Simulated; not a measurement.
# Pmn2_1 (COD entry) Cu3AsS4, displaced supercell (64 atoms): repeated cells from small to large, part 2 of 2

How do plane waves and support functions scale when Pmn2_1 (COD entry) Cu3AsS4, displaced supercell (64 atoms) is repeated?

Kohn-Sham DFT, PBE, PAW (set soft_2), plane waves.

The cell: 24 Cu, 8 As and 32 S. The main run has no spin polarisation.

So far. Step 4 (Support functions, 64 atoms): The energy lies 110 meV/atom above the dense-mesh reference, and 1.9 meV/atom below plane waves of the same size, an offset between the two bases that leaves the sampling error alike. Step 5 (Plane waves, 128 atoms): The energy lies 9.91 meV/atom above the dense-mesh reference.

The database entry behind the starting cell is an old determination (1934), so it need not match the best structure at ambient conditions.

## 6. Support functions, 128 atoms

The repeated cell is solved at Γ in support functions.

This step: Kohn-Sham DFT, PBE, PAW (set soft_2), localised support functions (medium).

Contents of input.yaml:

```yaml
crystal:
  lattice:
    - [7.43, 0.0, 0.0]
    - [0.0, 12.92, 0.0]
    - [0.0, 0.0, 12.36]
  atoms:
    [... the 64 atom lines of step 2 ...]
  supercell: [2, 1, 1]
kpoints:
  mp_grid: { grid: [1, 1, 1] }
hamiltonian:
  xc: pbe
scf:
  occupations: { method: gaussian, width: 0.025 }
  eigensolver: { kind: { support_functions: { accuracy: medium } } }
  max_iter: 150
output:
  forces: true
```

Started as:

```bash
dft run input.yaml --threads 8 --pin off --max-ram 15872MiB --backend cpu --events-out ev --progress --plain --runs-dir out
```

Numbers of over 12 decimals in the logs are rounded to 6 here.

The log of the run:

```text
Warning: scf.eigensolver.kind.support_functions: disabling space-group detection — the functions' gradient is summed over unrotated k-points, so no spatial operation reduces the k-mesh or symmetrises the density; time reversal is kept, so that k and −k are solved as one point where they differ and the mesh holds both, and exact exchange and, on two spinor components, a DFT+U term hold to it where the run has them: [...]
settings of this run that can trade accuracy for cost: scf.eigensolver.kind.support_functions [...]
[...]
Crystal: 128 atoms, lattice volume = 2373.011 Å³
Basis set: ecut = 420 eV, 46367 PW (Γ), exchange–correlation on 200×180×180 points (8 copies of the dense FFT grid, shifted against one another)
Bands: 922, of which v1, the nominal top of the filled ones, is band 768 counted from 1 (767 counted from 0)
Symmetry: 1 space group operations
k-points: 1
[...]
SCF iter   1: F=—  HF=-453411.430217 eV  |F-HF|=—  |Δ(HF+E_count)|=         —  Δρ=4.59e-2  dr2=9.43e1  ethr=1.00e-1
[...]
SCF iter  14: F=—  HF=-453456.893822 eV  |F-HF|=—  |Δ(HF+E_count)|=   4.66e-3  Δρ=4.86e-5  dr2=3.39e-5  ethr=1.57e-9  κ⁻¹=1.4e-6(r=7)
SCF iter  15: F=-453456.897879 eV  HF=-453456.897879 eV  |F-HF|=5.08e-7  |Δ(HF+E_count)|=   4.06e-3  Δρ=6.10e-6  dr2=7.73e-7  ethr=1.57e-9
SCF 1 converged in 15 iterations: F = -453456.992293 eV  dr2 = 7.73e-7
[...]
SCF converged after 15 iterations
Stability not checked: this state was not tested for a lower state beside it, because the mixer in use, unlike msr1, does not test its closes by its own steps (another_mixer; see scf.mixing.algorithm and scf.lower_state_search)
Free energy (F): -453456.992293 eV
[...]
Internal energy: -453456.992280 eV  (E = F + TS)
E sigma→0 (E₀):  -453456.992286 eV
Entropy (-TS):   -0.000013 eV (-0.000 meV/atom)
Fermi energy:    8.747364 eV
[...]
Σ components = -453456.992293   (vs F -453456.992293, Δ=0.00e0)
--- Forces (eV/Å), atoms counted from 1 ---
  atom   1  Cu    -0.06928688     0.16186467    -0.02574827
  atom   2  Cu     0.22489810     0.30191997     0.13977416
  atom   3  Cu    -0.12704020    -0.46422866    -0.15478055
  atom   4  Cu     0.22188604     0.49536297     0.01998997
  atom   5  Cu    -0.04458071     0.31256909     0.20392367
  atom   6  Cu    -0.07979045     0.16354867     0.04594552
  [... forces on the other 122 atoms ...]
  max |Σ_I F_I| component: 1.39e-2 eV/Å
--- Band table (eV) ---
[... left out ...]
  guard bands above this table: 133 of the run's 922 bands (output.publish_guard_bands: true publishes all)
[...]
```

Run time: 2.9 min. Hardware: 8 threads of Arm Neoverse V1, shared host; peak memory 5.9 GiB.

The program repeats the typed cell 2×1×1 times, 128 atoms in all; totals in the log are those of the whole repeated cell, and force differences are taken after averaging over the copies of each atom.

The energy lies 8.01 meV/atom above the dense-mesh reference, and 1.9 meV/atom below plane waves of the same size, an offset between the two bases that leaves the sampling error alike.

## 7. Scaling with size

Differences are against the typed cell on a 5×3×3 mesh, which samples like Γ on 2880 atoms (r.m.s. force component 0.764 eV/Å, level spacing 0.138 eV). Every repeated cell is solved at Γ, and forces are averaged over the copies of each atom. Hardware: 8 threads of Arm Neoverse V1, shared host.

```tsv
atoms	repeats	basis	Δ force, r.m.s. (meV/Å)	Δ energy (meV/atom)	less plane waves of the same size (meV/atom)	spacing of levels (eV)	spread among copies (meV/Å)	SCF cycles	time	host memory (GiB)
64	1×1×1	plane waves	198	112	-	-	-	15	14 s	1.8
64	1×1×1	support functions	198	110	-1.9	0.145	-	15	82 s	3.3
128	2×1×1	plane waves	39.0	9.91	-	-	0	12	55 s	4.8
128	2×1×1	support functions	39.0	8.01	-1.9	0.138	0	15	2.9 min	5.9
```

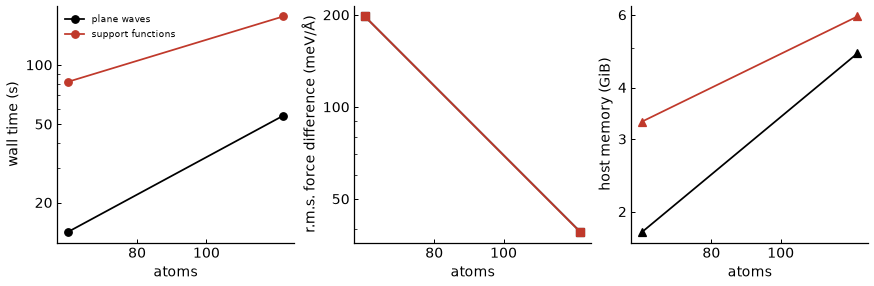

Time, error and memory against the number of atoms.

## 8. What the reference run shows

The comparisons rest on this run, so its electronic structure is set out here.

Length of the force by element:

```tsv
element	coordination	atoms	mean length of the force (eV/Å)	spread	least	most
As	all	8	1.70	0.974	0.869	4.04
Cu	all	24	0.404	0.205	0.101	0.980
S	all	32	1.24	0.923	0.260	4.37
```

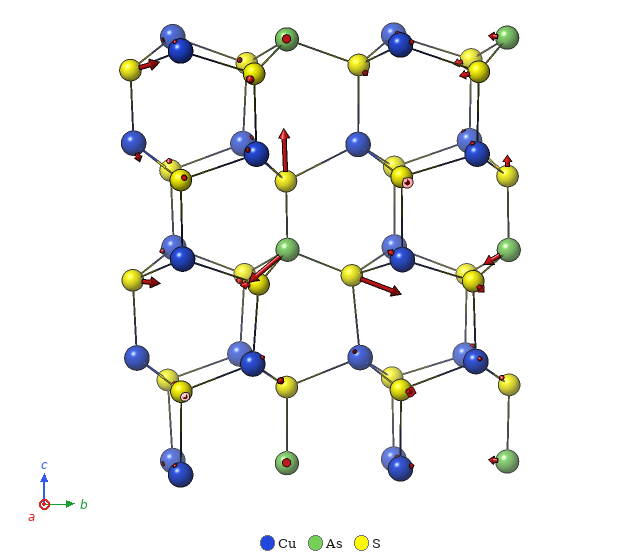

Forces as arrows; the longest in the cell is 4.37 eV/Å. Drawn is a stretch of 11 Å of the 13 Å that the cell measures along b and a slice 5 Å thick, seen along the normal of the bc plane.

Löwdin charges by element (they lack the spilled electrons, 0.092 e an atom on average):

```tsv
element	coordination	atoms	mean charge (e)	spread	least	most
As	all	8	0.712	0.0275	0.681	0.767
Cu	all	24	0.624	0.0122	0.598	0.660
S	all	32	-0.463	0.0257	-0.515	-0.426
```

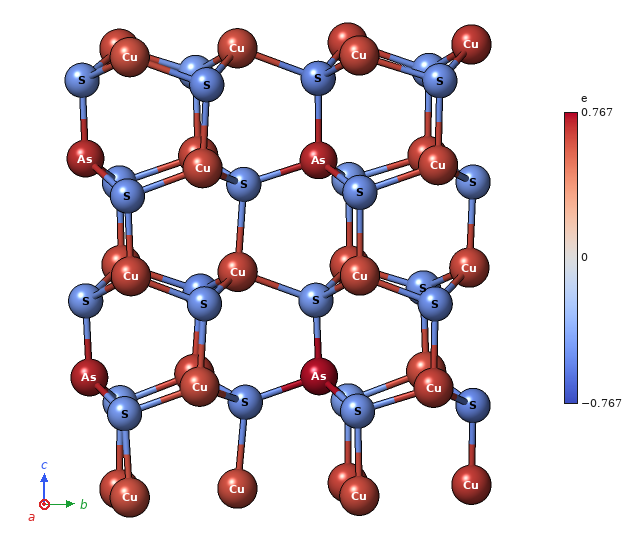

Atoms coloured by Löwdin charge. Drawn is a stretch of 11 Å of the 13 Å that the cell measures along b and a slice 5 Å thick, seen along the normal of the bc plane.

Density of states as counts of states in windows of 1 eV (from the Fermi level), total and the larger projections:

```tsv
from (eV)	to (eV)	total	Cu d	S p	As p	Cu s
-10	-9	1.3	0.0	0.3	0.0	0.0
-9	-8	0.0	0.0	0.0	0.0	0.0
-8	-7	0.2	0.0	0.1	0.0	0.0
-7	-6	38.5	2.1	23.1	9.0	2.8
-6	-5	27.8	2.9	18.5	3.0	2.6
-5	-4	65.2	17.8	42.1	1.1	2.8
-4	-3	44.4	17.7	25.7	0.1	0.3
-3	-2	101.0	94.6	2.9	1.0	0.5
-2	-1	98.1	76.2	15.4	1.6	0.6
-1	0	40.7	21.6	16.6	0.6	0.2
0	1	13.9	1.9	7.9	0.3	0.2
1	2	6.5	0.4	2.4	1.7	0.4
2	3	35.2	1.2	9.4	13.1	3.0
3	4	11.6	0.3	2.9	3.3	1.7
4	5	36.8	0.3	5.2	1.2	9.5
```

Between -26 and -10 eV lie 79 more states.

The stored curve holds about 496 of the 768 electrons; the rest, give or take the few that broadening carries across the Fermi level, lie in deeper levels below its range.

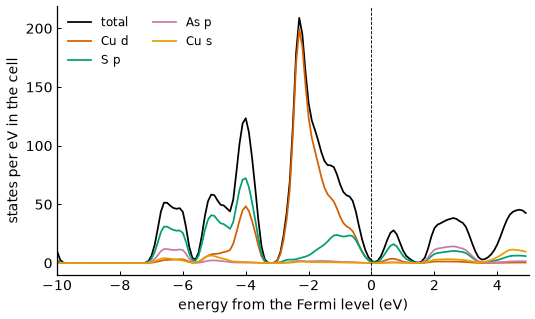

Total and projected density of states, with the broadening of the input.

The levels nearest the highest filled one (over half full), pooled over k-points and spins:

```tsv
level less the highest filled one (eV)	occupation
-0.0908	2
-0.0707	2
-0.0563	2
-0.0412	2
-0.0394	2
0	2
0.138	0
0.347	0
0.368	0
0.382	0
0.405	0
0.407	0
```

Mean Löwdin charges: As +0.71, Cu +0.62, S -0.46 e (they miss 0.76 % of the electrons, so they add up to more than the cell's charge).

## 9. What came out

```yaml
free_energy_per_atom: -3542.6408 eV/atom
density: 4.409 g/cm³
pressure: 2.265 GPa
r_m_s_force_component: 0.764 eV/Å
spacing_of_highest_filled_and_lowest_empty_level: 0.138 eV
wall_time_of_the_5_dft_runs: 21 min
```

In words: Repeating the cell at Γ samples more k-points: in plane waves the energy difference from the dense mesh goes from 112 meV/atom at 64 atoms to 9.91 at 128, and the force difference from 198 to 39 meV/Å. At equal size the support functions lie 1.9 meV/atom below plane waves, likely because their grid holds more waves than 420 eV; no run tests this. At the largest size the support functions' forces differ from the reference by 5.1 % of the r.m.s. force, which holds the difference of sampling between the two as well as that of the basis.

The highest filled and lowest empty levels lie only 0.14 eV apart (on the run's k-points), which on so few k-points needn't be a gap.

Caveats: The geometry starts from published positions, was displaced at random and isn't relaxed at this level: its force components are 0.76 eV/Å r.m.s. The pressure of 2.3 GPa belongs to a cell and atoms that aren't relaxed at this level.

[Logs are printed without paths, hosts, clocks, repeated set-up lines and the standing remarks that a program may print on its own settings, such as how far it seeks lower states.]

[Hosts, paths, dates, database ids (printed as entryN), source tags and the programs' standing remarks are cut or masked in the printed files.]
